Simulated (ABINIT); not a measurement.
# A GW chain in ABINIT: LiTaO3 (R3c), part 3 of 3

Wanted: ground state, empty states, screening and self-energy for LiTaO3 (R3c).

ABINIT 10.8.3; PBE and many-body steps on it, plane waves. Known limits of the many-body steps: not at the basis limit; screening head approximate; coarse k mesh.

So far. Step 4 (Empty states on the mesh, 2×2×2 mesh, 186 bands): On this mesh the gap is 3.837 eV. Step 5 (Screening, 2×2×2 mesh, 170 bands, screening to 98 eV): Local fields lower ε∞ by 7 %. On a Γ-centred mesh this coarse the value itself is usually too large, while a short band sum pulls it down.

## (6) Self-energy, 2×2×2 mesh, 170 bands, screening to 98 eV

The self-energy is evaluated for the states that the input lists, and the levels follow from it, in one-shot runs by the linearised quasiparticle equation.

This step: G0W0 on PBE with spin-orbit coupling, plane waves, norm-conserving pseudopotentials.

File run.abi:

```
acell 3*1.0 Angstrom
rprim 
  2.576999999999 1.487831643701 4.594333333300
  -2.576999999999 1.487831643701 4.594333333300
  0.000000000000 -2.975663287402 4.594333333300
ntypat 3
znucl 3 73 8
natom 10
typat 1 1 2 2 3 3 3 3 3 3
xred 
  0.280800000000 0.280800000000 0.280800000000
  0.780800000000 0.780800000000 0.780800000000
  0.000900000000 0.000900000000 0.000900000000
  0.500900000000 0.500900000000 0.500900000000
  0.119270000000 0.363700000000 0.726430000000
  0.726430000000 0.119270000000 0.363700000000
  0.363700000000 0.726430000000 0.119270000000
  0.226430000000 0.863700000000 0.619270000000
  0.863700000000 0.619270000000 0.226430000000
  0.619270000000 0.226430000000 0.863700000000
pp_dirpath "pseudos"
pseudos "Li.upf, Ta.upf, O.upf"
ecut 36
nspinor 2
ngkpt 2 2 2
nshiftk 1
shiftk 0 0 0
kptopt 1
chksymbreak 0
istwfk *1
occopt 1
irdwfk 1
optdriver 4
nband 170
gwcalctyp 0
ecutsigx 36
symsigma 0
nkptgw 1
kptgw 
  0.0000000000 0.0000000000 0.0000000000
bdgw 
  65 72
ecuteps 3.6
irdscr 1
ppmodel 1
indata_prefix "in"
outdata_prefix "out"
tmpdata_prefix "tmp"
```

Launch:

```sh
OMP_NUM_THREADS=1 mpirun -n 8 abinit run.abi > log
```

Numbers of over 12 decimals in the logs are rounded to 6 here.

Output:

```text
.Version 10.8.3 of ABINIT. v10.8.2 released Aug 2026.

 Symmetries : space group R3 c (#161); Bravais hR (rhombohedral)
[... echo of the input left out ...]
== DATASET  1 ==================================================================
-   mpi_nproc: 8, omp_nthreads: 1 (-1 if OMP is not activated)

--- !DatasetInfo
iteration_state: {dtset: 1, }
dimensions: {natom: 10, nkpt: 4, mband: 170, nsppol: 1, nspinor: 2, nspden: 1, mpw: 7372, }
cutoff_energies: {ecut:  36.0, pawecutdg:  -1.0, }
electrons: {nelect:   6.80000000E+01, charge:   0.00000000E+00, occopt:   1.00000000E+00, tsmear:   1.00000000E-02, }

 SIGMA: Calculation of the GW corrections

 Based on a program developped by R.W. Godby, V. Olevano, G. Onida, and L. Reining.
 Incorporated in ABINIT by V. Olevano, G.-M. Rignanese, and M. Torrent.
.Using double precision arithmetic ; gwpc =  8

[... cell and pseudopotentials left out ...]
--------------------------------------------------------------------------------

 ==== K-mesh for the wavefunctions ====
 Number of points in the irreducible wedge :     4
[... list of points left out ...]
 Together with  6 symmetry operations and time-reversal symmetry
 yields     8 points in the full Brillouin Zone.

 ==== Q-mesh for screening function ====
 Number of points in the irreducible wedge :     4
[... list of points left out ...]
 Together with  6 symmetry operations and time-reversal symmetry
 yields     8 points in the full Brillouin Zone.

 vcoul_init : cutoff-mode = AUXILIARY_FUNCTION
 q-points for optical limit:   1
     1)      0.000010    0.000020    0.000030
 setmesh: FFT mesh size selected  =    60x   60x   60
          total number of points  =       216000

 Number of electrons calculated from density =   68.0000; Expected =   68.0000
 average of density, n =  0.095339
 r_s =    1.3579
 omega_plasma =   29.7845 [eV]

 === KS Band Gaps ===
  >>>> For spin  1
   Minimum direct gap =   3.8367 [eV], located at k-point      :   0.0000  0.0000  0.0000
   Fundamental gap    =   3.8367 [eV], Top of valence bands at :   0.0000  0.0000  0.0000
                                       Bottom of conduction at :   0.0000  0.0000  0.0000
 SIGMA fundamental parameters:
 PLASMON POLE MODEL  1
 number of plane-waves for SigmaX                 7325
 number of plane-waves for SigmaC and W            235
 number of plane-waves for wavefunctions          7325
 number of bands                                   170
 number of independent spin polarizations            1
 number of spinorial components                      2
 number of k-points in IBZ                           4
 number of q-points in IBZ                           4
 number of symmetry operations                       6
 number of k-points in BZ                            8
 number of q-points in BZ                            8
 number of frequencies for dSigma/dE                 9
 frequency step for dSigma/dE [eV]                0.25
 number of omega for Sigma on real axis              0
 max omega for Sigma on real axis  [eV]           0.00
 zcut for avoiding poles [eV]                     0.10

 EPSILON^-1 parameters (SCR file):
 dimension of the eps^-1 matrix on file            235
 dimension of the eps^-1 matrix used               235
 number of plane-waves for wavefunctions          7325
 number of bands                                   170
 number of q-points in IBZ                           4
 number of frequencies                               2
 number of real frequencies                          1
 number of imag frequencies                          1

 matrix elements of self-energy operator (all in [eV])

 Perturbative Calculation

--- !SelfEnergy_ee
iteration_state: {dtset: 1, }
kpoint     : [   0.000,    0.000,    0.000, ]
spin       : 1
KS_gap     :    3.837
QP_gap     :    5.692
Delta_QP_KS:    1.855
data: !SigmaeeData |
     Band     E0 <VxcDFT>   SigX SigC(E0)      Z dSigC/dE  Sig(E)    E-E0       E
       65   4.278 -19.918 -24.494   5.056   0.786  -0.273 -19.541   0.378   4.656
       66   4.278 -19.918 -24.494   5.056   0.786  -0.273 -19.541   0.378   4.656
       67   4.308 -19.981 -24.531   5.042   0.786  -0.272 -19.594   0.387   4.695
       68   4.308 -19.981 -24.531   5.042   0.786  -0.272 -19.594   0.387   4.695
       69   8.145 -15.897  -9.908  -3.308   0.836  -0.196 -13.655   2.242  10.387
       70   8.145 -15.897  -9.908  -3.308   0.836  -0.196 -13.655   2.243  10.387
       71   8.252 -15.802  -9.780  -3.332   0.836  -0.196 -13.552   2.250  10.502
       72   8.252 -15.802  -9.780  -3.332   0.836  -0.196 -13.552   2.250  10.502

== END DATASET(S) ==============================================================
================================================================================

 -outvars: echo values of variables after computation  --------
           etotal      0.0000000000E+00
            nband         170
             nkpt           4
          spgroup         161
 [... the other variables as echoed above ...]

 Calculation completed.
```

Run time: 28 s. Hardware: 8 MPI ranks of AMD EPYC 7R43, shared host; peak memory 3.8 GiB.

Numbers from this step:

```yaml
g0w0_gap_on_the_points_computed: 5.692 eV
starting_gap_on_the_mesh: 3.837 eV
k_of_the_valence_top: 0, 0, 0
k_of_the_conduction_bottom: 0, 0, 0
z_at_the_valence_top: 0.786
z_at_the_conduction_bottom: 0.836
least_direct_g0w0_gap_on_the_computed_points: 5.692 eV
```

The gap on the mesh goes from 3.84 eV to 5.69 eV, a correction of +1.86 eV.

Limits: finite bands, cutoff and mesh; screening head approximate; coarse k mesh. v1 is the top filled band, c1 the lowest empty one. The levels before and after the correction (eV, zero at the valence-band top of each column):

```csv
,conduction bottom,valence top
Kohn-Sham,3.84,0.00
G0W0,5.69,0.00
```

```csv
,level,energy (eV)
Kohn-Sham,Γ v4-v3,-0.030
Kohn-Sham,Γ v2-v1,0.000
Kohn-Sham,Γ c1-c2,3.837
Kohn-Sham,Γ c3-c4,3.944
G0W0,Γ v4-v3,-0.039
G0W0,Γ v2-v1,0.000
G0W0,Γ c1-c2,5.692
G0W0,Γ c3-c4,5.807
```

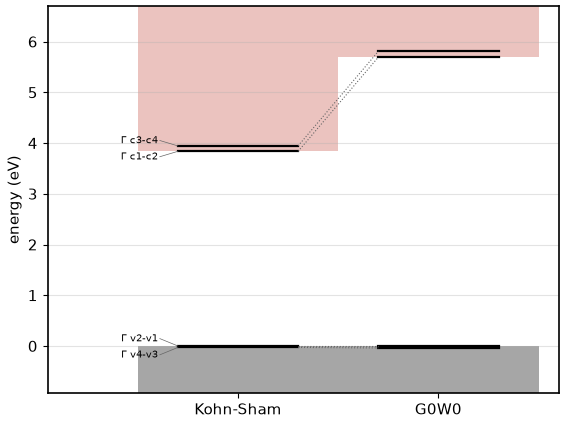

Levels before and after the correction. Shaded: valence and conduction bands.

## (7) Where the time went

Times are wall times on the hardware named with each run, good to a factor of about two.

```csv
step,time,share,memory (GiB)
ground state,5.4 min,40 %,1.4
bands along the symmetry lines,4.4 min,33 %,1.5
empty states on the mesh,2.4 min,18 %,0.56
screening,44 s,5 %,6.2
self-energy,28 s,3 %,3.8
```

## (8) Results

* PBE gap: 3.81 eV, indirect (only 22 meV under the direct gap)
* G0W0 gap on the mesh: 5.69 eV
* G0W0 gap over the zone (rigid shift): 5.67 eV
* GW settings: 2×2×2 mesh, 170 bands, screening to 98 eV, Godby-Needs plasmon pole
* known limits: not at the basis limit; screening head approximate; coarse k mesh

What this shows: G0W0 moves the gap on the mesh from 3.84 eV to 5.69 eV (+1.86 eV), with Z of 0.79 and 0.84 at the edges. The mesh misses the band edges by 0.02 eV in all; a rigid shift gives 5.67 eV for the zone. Local fields lower the RPA ε∞ on this mesh from 5.89 to 5.49; a Γ-centred mesh this coarse tends to raise both, most where the direct gap is narrow, while a short band sum lowers them. Only 1 of the mesh's irreducible points was corrected, so a valley elsewhere could overtake. Bands and cutoff are finite, so the gap is not at the basis limit. The miss can reach some tenths of an eV and take either sign; the mesh is an error of its own. In the G0W0 run levels were corrected at 1 k point alone, so a gap called «on the mesh» is the least over those, and an edge elsewhere would be missed. The 2×2×2 mesh is coarse for this cell, which bears on the long-range parts of exchange and screening. The long-wavelength limit of the screening leaves out the non-local commutator, which shifts ε∞.

[Paths, hosts, dates, memory and timing lines, banners, echoed tables and standing remarks are left out of the program output.]

[Logs are printed without paths, hosts, clocks, repeated set-up lines and the standing remarks that a program may print on its own settings, such as how far it seeks lower states.]

[Runs of the session that timed out or met a known fault of the program may be left out.]

[Hosts, paths, dates, database ids (printed as entryN), source tags and the programs' standing remarks are cut or masked in the printed files.]

[G0W0 gaps are taken among the corrected bands and points alone; a level outside them can change the order at an edge.]

[Where the unnamed code stands beside ABINIT at settings called matched, ABINIT's density can come from a denser mesh and the files from another edition; pairs whose starting gaps differed by over 0.03 eV were left out, so agreement reads better than it is.]
